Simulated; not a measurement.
# Cs_Mg in MgF₂: formation energy and charge states

Cs on a Mg site (Cs_Mg) in MgF₂ (P4₂/mnm), in a supercell of 72 atoms. The total energies were computed with PBEsol. Formation energies are given with chemical potentials of the pure elements. For Mg that is the Mg-rich limit. Other conditions shift all charge states alike, by an amount that depends on the compounds of Cs too. The solid line is the lowest formation energy, dotted lines continue each charge state, and the slope is the charge.

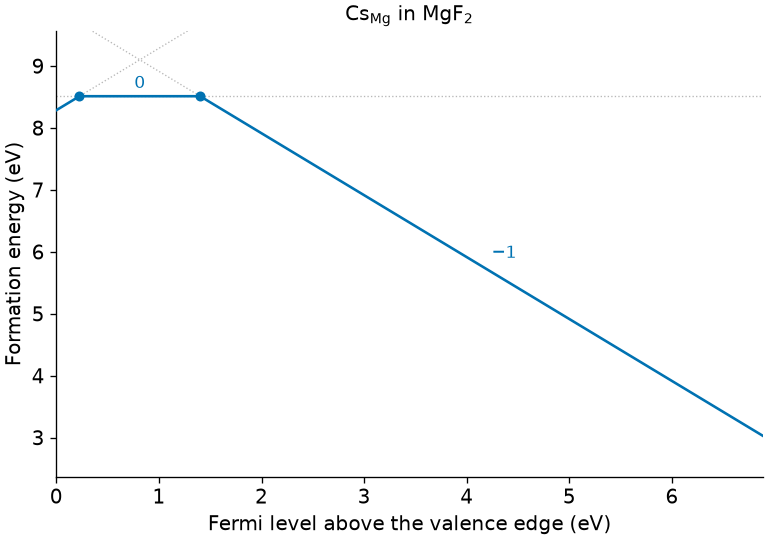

**Which charge state is the lowest with the Fermi level 5.5 eV above the valence edge, and what does the defect cost there?** −1, at 4.41 eV.

**Where is the level ε(+1/0)?** 0.23 eV above the valence edge, which is 6.66 eV below the conduction edge.

**Does it act as a donor or an acceptor when the Fermi level is in the middle of the gap?** As an acceptor: it is negatively charged.

Charge states from +1 to −1 were run. Charged states carry corrections for the periodic images and the potential's zero, of up to 0.65 eV. PBEsol gives a gap of 6.89 eV, probably less than the measured one, and it can misplace deep levels by an eV or more. The chemical potential of Cs is that of the pure element; where a compound with the host's elements holds it more firmly, the true limit is lower, which raises all these energies alike and leaves the levels alone.

Wall times in the study that this comes from, which may hold more runs than are used here, all on 4 threads of Arm Neoverse V2, shared host:

| run | level | formula | atoms | charge | k-mesh | cutoff | runs | wall time |
| --- | --- | --- | --- | --- | --- | --- | --- | --- |
| relaxation of atoms | PBEsol | CsMg23F48 | 72 | -1 | 1×1×1 | 420 eV | 1 | 1.9 min |
| relaxation of atoms | PBEsol, spin-polarised | CsMg23F48 | 72 | 0 | 1×1×1 | 420 eV | 1 | 5.9 min |
| relaxation of atoms | PBEsol | CsMg23F48 | 72 | +1 | 1×1×1 | 420 eV | 1 | 3.7 min |
| relaxation of atoms | PBEsol, spin-polarised | CsMg23F48 | 72 | +1 | 1×1×1 | 420 eV | 1 | 5.9 min |
| relaxation of atoms | PBEsol | MgF2 | 18 | 0 | 2×2×1 | 420 eV | 1 | 2 s |
| SCF and bands | PBEsol | MgF2 | 6 | 0 | 6×6×9 | 420 eV | 2 | 2.6 to 2.8 s each |
| SCF, from a saved state | PBEsol | CsMg23F48 | 72 | -1 | 2×2×2 | 420 eV | 1 | 68 s |
| SCF, from a saved state | PBEsol, spin-polarised | CsMg23F48 | 72 | 0 | 2×2×2 | 420 eV | 3 | 3.1 to 4.2 min each |
| SCF and fields at the nuclei, from a saved state | PBEsol, spin-polarised | CsMg23F48 | 72 | 0 | 2×2×2 | 420 eV | 1 | 2.8 min |
| SCF, from a saved state | PBEsol | CsMg23F48 | 72 | +1 | 2×2×2 | 420 eV | 1 | 91 s |
| SCF and fields at the nuclei, from a saved state | PBEsol, spin-polarised | CsMg23F48 | 72 | +1 | 2×2×2 | 420 eV | 1 | 2.8 min |
| SCF | PBEsol | MgF2 | 18 | 0 | 4×4×2 | 420 eV | 1 | 1.3 s |
| place-levels (post-processing) | PBEsol | CsMg23F48 | 72 | 0 | – | – | 1 | 0.44 s |

Each time is that of one step. Some steps read the files of earlier runs, which need not all be listed here.
